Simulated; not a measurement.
# Single-point calculation, with input and output: MnF4 (charge +0.25)

MnF4 (10 atoms in the cell, total charge +0.25), computed with DFT LDA, scalar-relativistic, plane waves, PAW, spin-polarised.

The structure derives from a Materials Project entry. Figures and captions count atoms from 1; the log counts them from 0 in places.

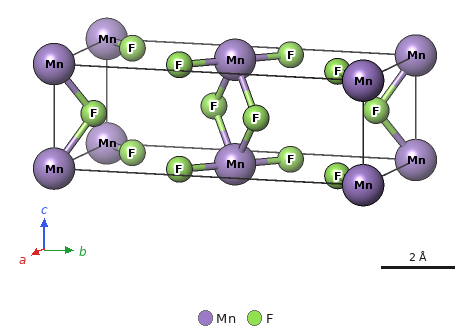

*The input geometry (ball-and-stick view of the cell of the calculation, seen slightly off an axis). An atom can appear more than once, as a periodic image.*

Near neighbours in the periodic cell (some may lie outside the picture): Mn has 6 F at 1.75 to 1.88 Å; F has 1 Mn at 1.75 Å; F has 2 Mn at 1.88 Å.

Input:
```yaml
crystal:
  lattice:
    - [4.5516310575, 0.0, 0.0]
    - [0.0, 8.94246208, 0.0]
    - [0.0, 0.0, 2.904604504]
  atoms:
    - { symbol: Mn, position: [0.0, 0.0, 0.0], spin: 2.24 }
    - { symbol: Mn, position: [0.5, 0.5, 0.0], spin: 2.24 }
    - { symbol: F, position: [0.28407687, 0.13116478, 0.0], spin: 0.13 }
    - { symbol: F, position: [0.78407687, 0.36883522, 0.0], spin: 0.13 }
    - { symbol: F, position: [0.17688011, 0.90159088, 0.5] }
    - { symbol: F, position: [0.32311989, 0.40159088, 0.5] }
    - { symbol: F, position: [0.67688011, 0.59840912, 0.5] }
    - { symbol: F, position: [0.82311989, 0.09840912, 0.5] }
    - { symbol: F, position: [0.21592313, 0.63116478, 0.0], spin: 0.13 }
    - { symbol: F, position: [0.71592313, 0.86883522, 0.0], spin: 0.13 }
magnetization:
  spin_polarized: true
total_charge: 0.25
basis:
  ecutwfc: 420
  fft_grid_basis: typed
kpoints:
  mp_grid: { grid: [6, 4, 10] }
hamiltonian:
  xc: lda
  pseudopotentials: { kind: paw }
scf:
  occupations: { method: gaussian, width: 0.05 }
output:
  forces: true
  stress: true
  eigenvalues: true
  bader: true
  write_density: true
  volumetric_format: npy
  populations: true
```

Run on 2 threads of Arm Neoverse N1, 98 GiB of memory available, shared host.

Run as:
```bash
dft run input.yaml --threads 2 --pin off --max-ram 4096MiB --backend cpu --events-out ev --progress --plain --runs-dir out
```

What the program printed:
```
Engine: dft, aarch64-unknown-linux-gnu
Pseudopotentials: kind: paw
Pseudopotential: Mn, paw, valence charge 15, recommended cutoff 420 eV (normal), Mn.paw
Pseudopotential: F, paw, valence charge 7, recommended cutoff 420 eV (normal), F.paw
Functional definition: SPW92
  exchange = slater_x
  correlation = pw_c
Crystal: 10 atoms, lattice volume = 118.226 Å³
Basis set: ecut = 420 eV, 2307 PW (Γ)
Bands: 56, of which v1, the nominal top of the filled ones, is band 43 counted from 1 (42 counted from 0)
Symmetry: 8 space group operations
Space group: Pbam (ITA 55), of the structure as read, at distance tolerance 4.9e-5 Å
Magnetic group: BNS 55.353 (UNI 451), of the structure as read, at distance tolerance 4.9e-5 Å
k-points: 72 of 240
Non-local potential: Mn, projectors of the file, l = 0: 3, l = 1: 2, l = 2: 3, l = 3: 1
Non-local potential: F, projectors of the file, l = 0: 2, l = 1: 2, l = 2: 1
PAW form: soft (Blöchl's): semilocal exchange-correlation on the pseudo side does not see the compensation charge
PAW frozen core: Mn, regenerated for the run's functional, and the local potential with it (the file was generated under x = pbe(κ = 0.804, μ = 0.2195149727645171), c = pbe(β = 0.06672455060314922))
PAW frozen core: F, regenerated for the run's functional, and the local potential with it (the file was generated under x = pbe(κ = 0.804, μ = 0.2195149727645171), c = pbe(β = 0.06672455060314922))
PAW one-centre angular grid: Mn, 590 points (default); XC on 64 Gauss nodes
PAW one-centre angular grid: F, 110 points (default); XC on 64 Gauss nodes
Initial density: superposition of atomic densities (chi_scale 0.1, normalization cell, long waves kept (reshape's long-wave potential 0.18 eV rms))
Starting moments: Σ|m| = 5 μB on 6 of 10 sites
Initial wavefunctions: pseudopotential atomic-orbital guess
Functional: x = slater, c = lda
SCF iter   1: F=—  HF=-14036.769086 eV  |F-HF|=—  |Δ(HF+E_count)|=         —  Δρ=1.75e-1 (↑1.28e-1 ↓1.75e-1)  dr2=1.15e2  dr2_m=1.27e0  M=2.793 μB ∫|m|=3.078 μB  β_m=0.30  ethr=3.10e-3  ⟨swp⟩=6.9  Hψ=35146  notcnv=0  defer=49
Mixer restart at iter 1: flushing history
preconditioner: auto → Kerker (q_TF=auto, 2.586 Å⁻¹)  [metal: Δε(μ)=0.003 eV  Ē_g=13.544 eV  σ=0.050 eV  W_gap=0.04  n_scr=34 (ndim 8)  ℏωp=28.5 eV  f_vac=0.113  D(μ)=16.44/eV (n_scr^D=264)]
spin=Collinear: Kerker preconditioning applied to the charge; magnetization (m = ρ↑ − ρ↓) channel mixes plain (no charge-response kernel on spin).
SCF iter   2: F=—  HF=-14032.949419 eV  |F-HF|=—  |Δ(HF+E_count)|=    3.82e0  Δρ=5.52e-2 (↑5.52e-2 ↓4.13e-2)  dr2=1.74e1  dr2_m=3.67e-1  M=4.511 μB ∫|m|=4.659 μB  β_m=0.35  ethr=3.10e-3  ⟨swp⟩=4.0  Hψ=19290  notcnv=0  defer=864
SCF iter   3: F=—  HF=-14031.312462 eV  |F-HF|=—  |Δ(HF+E_count)|=    1.64e0  Δρ=4.44e-2 (↑4.44e-2 ↓3.69e-2)  dr2=4.25e0  dr2_m=1.17e0  M=5.750 μB ∫|m|=5.898 μB  β_m=0.67  ethr=3.10e-3  ⟨swp⟩=3.1  Hψ=13649  notcnv=0  defer=864
SCF iter   4: F=—  HF=-14031.593232 eV  |F-HF|=—  |Δ(HF+E_count)|=   2.81e-1  Δρ=2.20e-2 (↑1.92e-2 ↓2.20e-2)  dr2=1.22e0  dr2_m=3.68e-2  M=5.750 μB ∫|m|=5.964 μB  β_m=0.68  ethr=3.10e-3  ⟨swp⟩=2.9  Hψ=14551  notcnv=0  defer=864
SCF iter   5: F=—  HF=-14031.768336 eV  |F-HF|=—  |Δ(HF+E_count)|=   1.75e-1  Δρ=1.34e-2 (↑9.03e-3 ↓1.34e-2)  dr2=4.12e-1  dr2_m=2.50e-2  M=5.750 μB ∫|m|=5.996 μB  β_m=0.84  ethr=1.43e-3  ⟨swp⟩=3.5  Hψ=15338  notcnv=0  defer=864
SCF iter   6: F=—  HF=-14031.839796 eV  |F-HF|=—  |Δ(HF+E_count)|=   7.15e-2  Δρ=8.74e-3 (↑8.74e-3 ↓4.97e-3)  dr2=6.27e-2  dr2_m=3.47e-2  M=5.750 μB ∫|m|=6.023 μB  β_m=0.75  ethr=4.80e-4  ⟨swp⟩=3.0  Hψ=16192  notcnv=0  defer=864
SCF iter   7: F=—  HF=-14031.826625 eV  |F-HF|=—  |Δ(HF+E_count)|=   1.32e-2  Δρ=4.17e-3 (↑4.17e-3 ↓2.34e-3)  dr2=2.23e-2  dr2_m=5.39e-3  M=5.750 μB ∫|m|=6.027 μB  β_m=0.88  ethr=7.31e-5  ⟨swp⟩=2.4  Hψ=13476  notcnv=0  defer=864
SCF iter   8: F=—  HF=-14031.828202 eV  |F-HF|=—  |Δ(HF+E_count)|=   1.58e-3  Δρ=9.07e-4 (↑5.72e-4 ↓9.07e-4)  dr2=3.16e-3  dr2_m=7.70e-5  M=5.750 μB ∫|m|=6.027 μB  β_m=0.94  ethr=2.60e-5  ⟨swp⟩=2.9  Hψ=14118  notcnv=0  defer=864
SCF iter   9: F=—  HF=-14031.828391 eV  |F-HF|=—  |Δ(HF+E_count)|=   1.89e-4  Δρ=6.76e-4 (↑6.76e-4 ↓5.64e-4)  dr2=3.59e-4  dr2_m=3.14e-4  M=5.750 μB ∫|m|=6.026 μB  β_m=0.97  ethr=3.69e-6  ⟨swp⟩=2.8  Hψ=14435  notcnv=0  defer=864
SCF iter  10: F=—  HF=-14031.828320 eV  |F-HF|=—  |Δ(HF+E_count)|=   7.05e-5  Δρ=2.54e-4 (↑2.05e-4 ↓2.54e-4)  dr2=5.55e-5  dr2_m=4.38e-5  M=5.750 μB ∫|m|=6.025 μB  β_m=0.98  ethr=4.19e-7  ⟨swp⟩=2.0  Hψ=11225  notcnv=0  defer=864
SCF iter  11: F=—  HF=-14031.828314 eV  |F-HF|=—  |Δ(HF+E_count)|=   6.70e-6  Δρ=5.72e-5 (↑5.72e-5 ↓5.72e-5)  dr2=1.67e-5  dr2_m=1.15e-7  M=5.750 μB ∫|m|=6.025 μB  β_m=0.99  ethr=6.47e-8  ⟨swp⟩=2.6  Hψ=13044  notcnv=0  defer=864
SCF iter  12: F=—  HF=-14031.828311 eV  |F-HF|=—  |Δ(HF+E_count)|=   2.87e-6  Δρ=2.88e-5 (↑2.88e-5 ↓2.80e-5)  dr2=3.75e-6  dr2_m=5.08e-8  M=5.750 μB ∫|m|=6.025 μB  β_m=1.00  ethr=1.95e-8  ⟨swp⟩=2.0  Hψ=11805  notcnv=0  defer=864
SCF iter  13: F=—  HF=-14031.828311 eV  |F-HF|=—  |Δ(HF+E_count)|=   1.12e-7  Δρ=8.63e-6 (↑8.63e-6 ↓7.28e-6)  dr2=5.63e-7  dr2_m=2.31e-9  M=5.750 μB ∫|m|=6.025 μB  β_m=1.00  ethr=4.38e-9  ⟨swp⟩=2.4  Hψ=12603  notcnv=0  defer=864
SCF iter  14: F=—  HF=-14031.828311 eV  |F-HF|=—  |Δ(HF+E_count)|=   9.85e-8  Δρ=6.51e-6 (↑6.51e-6 ↓2.92e-6)  dr2=1.12e-7  dr2_m=6.59e-9  M=5.750 μB ∫|m|=6.025 μB  β_m=0.89  ethr=6.57e-10  ⟨swp⟩=2.0  Hψ=13869  notcnv=0  defer=864
SCF iter  15: F=—  HF=-14031.828311 eV  |F-HF|=—  |Δ(HF+E_count)|=   2.15e-8  Δρ=5.95e-6 (↑4.25e-6 ↓5.95e-6)  dr2=1.06e-7  dr2_m=2.25e-9  M=5.750 μB ∫|m|=6.025 μB  β_m=0.94  ethr=1.31e-10  ⟨swp⟩=2.2  Hψ=13784  notcnv=0  defer=864
SCF iter  16: F=-14031.828311 eV  HF=-14031.828311 eV  |F-HF|=2.33e-9  |Δ(HF+E_count)|=   1.12e-8  Δρ=9.90e-7 (↑9.90e-7 ↓9.49e-7)  dr2=3.21e-9  dr2_m=3.81e-11  M=5.750 μB ∫|m|=6.025 μB  ethr=1.17e-10  ⟨swp⟩=10.2  Hψ=36070  notcnv=0
SCF 1 converged in 16 iterations: F = -14031.828311 eV  dr2 = 3.21e-9
  greatest PAW one-centre occupation: 1.000 electrons in one spin orbital (limit 2), on the Mn atom at site 1 (counted from 0), in its partial waves of l = 1
```

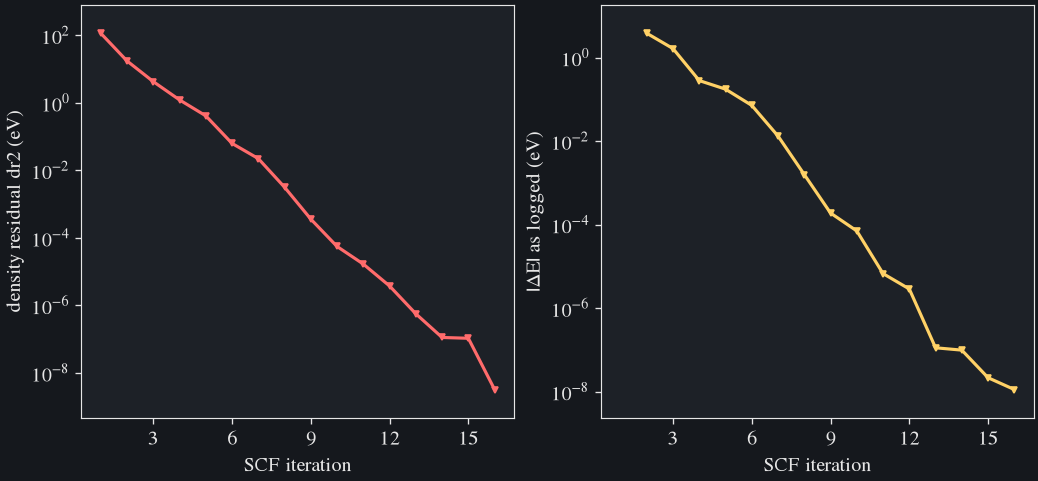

*Convergence of the self-consistent field: density residual dr2 and size of the energy change against the SCF iteration.*

The residual falls at every step.

```
SCF converged after 16 iterations
Magnetization: 5.7500 μB (45.7500 up, 40.0000 down)
Absolute magnetization: 6.0418 μB (∫|ρ↑−ρ↓|, with the PAW one-centre terms)
Spin contamination: 0.0808 ħ² per cell (⟨S²⟩ above its minimum at these occupations)
Per-site moments (μB) at R_I (Å): [(2.1867144715749602, 0.7201241023317645), (2.1867144715749607, 0.7201241023317645), (0.10834348568642538, 0.7201241023317645), (0.10834348568642535, 0.7201241023317645), (0.003425408537878707, 0.7752137713257145), (0.003425408537878749, 0.7752137713257146), (0.003425408537878672, 0.7752137713257147), (0.0034254085378786813, 0.7752137713257146), (0.1083434856864254, 0.7201241023317645), (0.10834348568642561, 0.7201241023317645)]
Free energy (F): -14031.828311 eV
Harris-Foulkes:  -14031.828311 eV  (|F-HF|=2.33e-9)
Internal energy: -14031.818918 eV  (E = F + TS)
E sigma→0 (E₀):  -14031.823614 eV
Entropy (-TS):   -0.009393 eV (-0.939 meV/atom)
Fermi energy:    2.372602 eV
--- Per-component energies (eV) ---
  E_band       = -1225.641362
  E_kinetic    = 2221.130930
  E_local      = -10907.927789  (includes V_loc(G=0)·N_el)
  E_nonlocal   = 1082.222555
  E_hartree    = 4282.792845
  E_xc         = -839.515556
  E_vxc        = -1084.874395  (∫ρ·V_xc dr)
  E_paw        = -3966.187156  (= ΣΔE_a)
  E_vpaw       = -1101.797382  (= ΣTr[D̂ρ^β])
  E_aug_tail   = 0.016167  (compensation charges beyond the density's cutoff)
  E_ewald      = -5906.024834
  E_core_change = 1.673920  (= ΣΔE_core)
  E_smearing   = -0.009393  (= −TS)
  E_closure    = -0.000000  (closes the sum)
  E_deformation_potential = 2.959861  (in the stress; not in F)
  Σ components = -14031.828311   (vs F -14031.828311, Δ=0.00e0)
--- Forces (eV/Å), atoms counted from 1 ---
  atom   1  Mn    -0.00000000     0.00000000     0.00000000
  atom   2  Mn     0.00000000     0.00000000     0.00000000
  atom   3  F     -0.58340197    -0.53207373     0.00000000
  atom   4  F     -0.58340197     0.53207373     0.00000000
  atom   5  F     -0.32876481     0.34136402     0.00000000
  atom   6  F      0.32876481     0.34136402     0.00000000
  atom   7  F     -0.32876481    -0.34136402     0.00000000
  atom   8  F      0.32876481    -0.34136402     0.00000000
  atom   9  F      0.58340197    -0.53207373     0.00000000
  atom  10  F      0.58340197     0.53207373     0.00000000
  max |Σ_I F_I| component: 2.22e-16 eV/Å
--- Stress (GPa, compression-positive) ---
       -6.606072       0.000000       0.000000
        0.000000      -6.156245       0.000000
        0.000000       0.000000      -7.068706
  P = ⅓ Tr σ = -6.6103 GPa (-66.103 kbar)
--- Band table (eV; the first three rows and the last of 144) ---
  k-point 0 ↑: bands = ["-78.5910", "-78.5910", "-47.7451", "-47.7451", "-47.7015", "-47.7015", "-47.4186", "-47.4186", "-20.6846", "-20.6134", "-19.7721", "-19.7373", "-18.6290", "-18.6266", "-18.3148", "-18.2468", "-4.2615", "-4.2263", "-4.1279", "-4.1171", "-3.0482", "-3.0339", "-2.6145", "-2.4203", "-2.0167", "-1.9198", "-1.8521", "-1.6554", "-1.0889", "-1.0600", "-0.9335", "-0.9007", "-0.0869", "0.4051", "0.4979", "0.6064", "0.6508", "0.6931", "0.8512", "0.8514", "0.9099", "0.9309", "2.1694", "2.1784", "2.3632", "2.3906", "3.9474", "3.9487", "4.8111", "5.0460", "10.0736", "12.2663", "12.5545", "14.4070", "16.2464", "16.5193"]
  k-point 1 ↑: bands = ["-78.5902", "-78.5902", "-47.7552", "-47.7552", "-47.6997", "-47.6997", "-47.4179", "-47.4179", "-20.6311", "-20.5630", "-19.7903", "-19.7577", "-18.6253", "-18.6184", "-18.3012", "-18.2324", "-4.1344", "-4.1055", "-4.0808", "-4.0567", "-2.9975", "-2.9613", "-2.6766", "-2.3976", "-2.1513", "-2.1215", "-2.0906", "-1.9400", "-1.1882", "-1.0608", "-0.8590", "-0.5768", "-0.0982", "0.4286", "0.4484", "0.6134", "0.6258", "0.6504", "0.7039", "0.7291", "0.9644", "1.0202", "2.1665", "2.1761", "2.3230", "2.3595", "3.7931", "3.8042", "4.8451", "5.0450", "10.3504", "12.4857", "12.7741", "14.7016", "16.5178", "16.7530"]
  k-point 2 ↑: bands = ["-78.5883", "-78.5883", "-47.7816", "-47.7816", "-47.6950", "-47.6950", "-47.4161", "-47.4161", "-20.4867", "-20.4282", "-19.8384", "-19.8109", "-18.6183", "-18.5982", "-18.2648", "-18.1946", "-3.9228", "-3.8660", "-3.7750", "-3.7672", "-3.0789", "-2.9775", "-2.6917", "-2.6318", "-2.4770", "-2.4752", "-2.2909", "-2.2689", "-1.1376", "-1.0928", "-0.7621", "-0.4187", "0.0621", "0.1806", "0.3673", "0.3758", "0.4747", "0.4942", "0.6349", "0.6648", "1.0022", "1.0737", "2.1646", "2.1648", "2.2337", "2.3071", "3.4696", "3.4971", "4.9321", "5.0302", "11.1194", "13.1007", "13.3510", "15.4519", "17.2374", "17.3438"]
  k-point 71 ↓: bands = ["-75.7146", "-75.7146", "-45.1224", "-45.1224", "-44.8031", "-44.8031", "-44.7329", "-44.7329", "-19.9944", "-19.9944", "-19.9319", "-19.9319", "-18.3125", "-18.3125", "-17.9433", "-17.9433", "-3.8430", "-3.8430", "-2.9465", "-2.9465", "-2.8399", "-2.8399", "-2.5989", "-2.5989", "-2.0089", "-2.0089", "-1.7146", "-1.7146", "-0.6489", "-0.6489", "-0.1083", "-0.1083", "-0.0384", "-0.0384", "0.3299", "0.3299", "0.7055", "0.7055", "0.8275", "0.8275", "3.4005", "3.4005", "4.1615", "4.1615", "4.2442", "4.2442", "4.7134", "4.7134", "6.6431", "6.6431", "15.7911", "15.7911", "16.3201", "16.3201", "16.7639", "16.7639"]
--- Löwdin populations: 10 sites ---
  site symbol       q [e]    m [muB]
     0     Mn     13.4518     2.5235
     1     Mn     13.4518     2.5235
     2      F      7.3326     0.1451
     3      F      7.3326     0.1451
     4      F      7.3123     0.0179
     5      F      7.3123     0.0179
     6      F      7.3123     0.0179
     7      F      7.3123     0.0179
     8      F      7.3326     0.1451
     9      F      7.3326     0.1451
  spilling = 0.003110 (of n_electrons = 85.750000)
--- Bader charges: 10 sites ---
  site symbol  charge [e]  shift [e]    m [muB]
     0     Mn      2.0761     0.0129     2.5545
     1     Mn      2.0761     0.0129     2.5545
     2      F     -0.4718     0.0037     0.1318
     3      F     -0.4718     0.0037     0.1318
     4      F     -0.5037     0.0027     0.0284
     5      F     -0.5038     0.0027     0.0284
     6      F     -0.5037     0.0027     0.0284
     7      F     -0.5038     0.0027     0.0284
     8      F     -0.4718     0.0037     0.1318
     9      F     -0.4718     0.0037     0.1318
  estimated error of the sums over rays = 2.1e-4 e
```

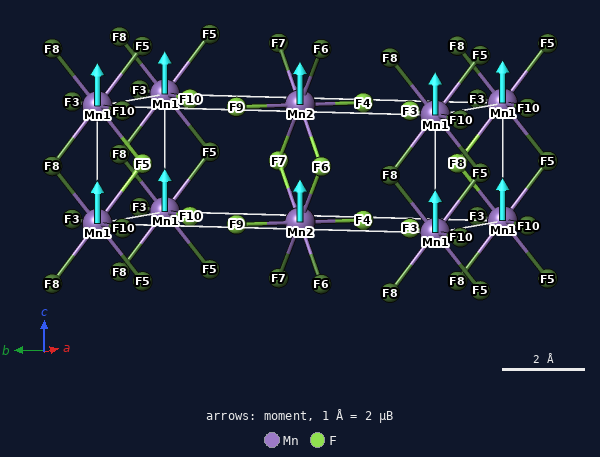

*Magnetic moments of the sites as teal arrows (ball-and-stick view of the cell of the calculation, seen at an oblique angle; neighbours outside the cell are drawn fainter; atoms are numbered from 1 in the order of the input); small moments hardly show. The run is collinear, so the axis drawn is arbitrary.*

Site moments: Mn1, Mn2 (2.19 μB); F3, F4, F9, F10 (0.11 μB). They are counted near the atoms and needn't add up to the moment of the cell.

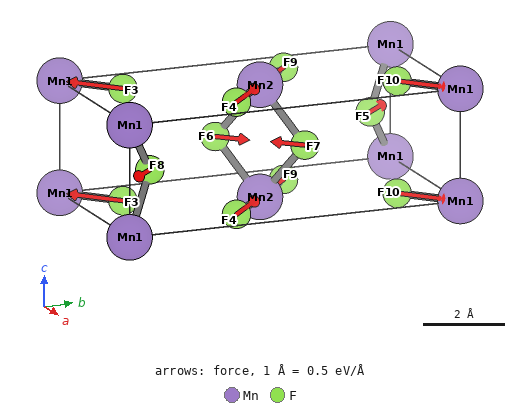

*Forces on the atoms as red arrows (ball-and-stick view of the cell of the calculation, seen slightly off an axis; atoms are numbered from 1 in the order of the input).*

The largest act on F3, F4, F9, F10 (0.79 eV/Å); F5, F6, F7, F8 (0.47 eV/Å). The geometry is not a stationary point of this energy.

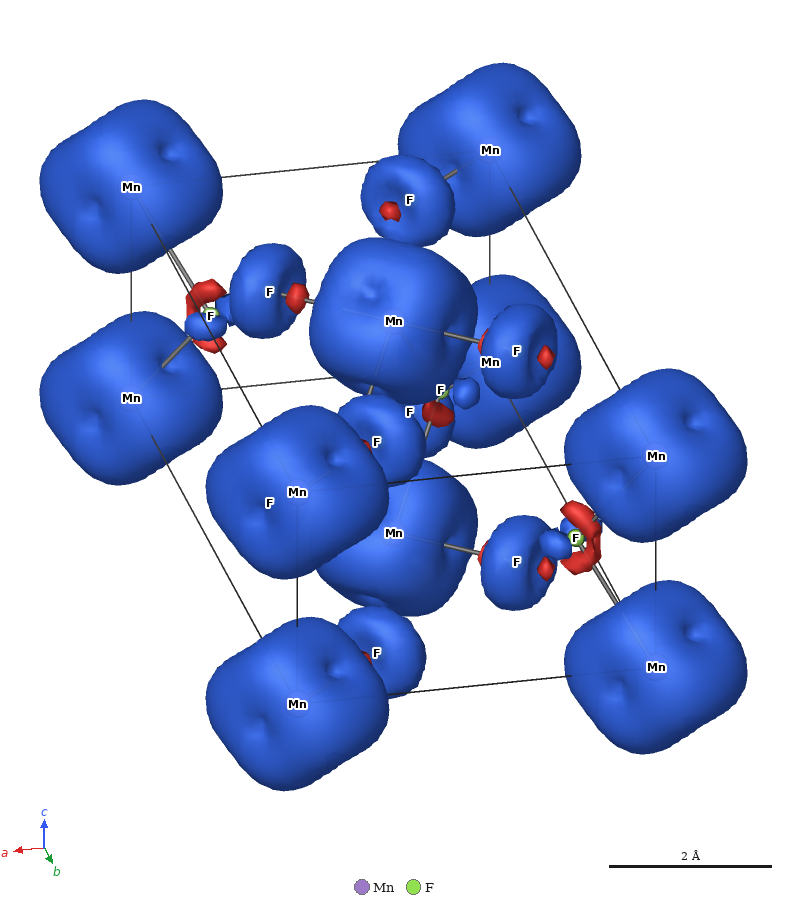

*Isosurfaces of the spin density (up minus down) at +0.06 (blue) and −0.06 e/Å³ (red), seen at an oblique angle. Sticks mark near contacts. The outline is the cell set on symmetry axes.*

The cell of the calculation (10 atoms) carries 5.7 μB net. The fields are those of the smooth PAW valence density.

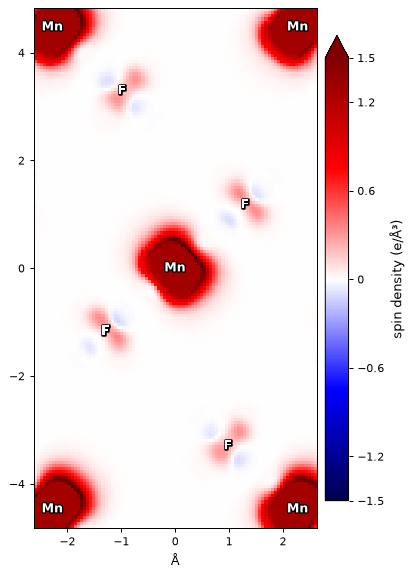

*Magnetisation density (up minus down) on the (001) plane of the conventional cell.*

The cell of the calculation (10 atoms) carries 5.7 μB net.

Key numbers:

- outcome: converged
- space group (tolerance 0.01 Å): Pbam (55)
- electrons treated: 85.750
- free energy: −14031.8283 eV
- Fermi energy: 2.373 eV
- gap on the k-point mesh: none (metallic)
- net moment of the cell: 5.75 μB
- integrated absolute moment: 6.04 μB
- pressure: −6.61 GPa
- largest force (length of the vector): 0.790 eV/Å
- wall time: 2.8 min (CPU time 5.5 min)
- peak memory: 0.83 GiB

Remarks:

The cell is charged and computed with a neutralising background, so its energy and pressure depend on the cell and aren't those of a real crystal.
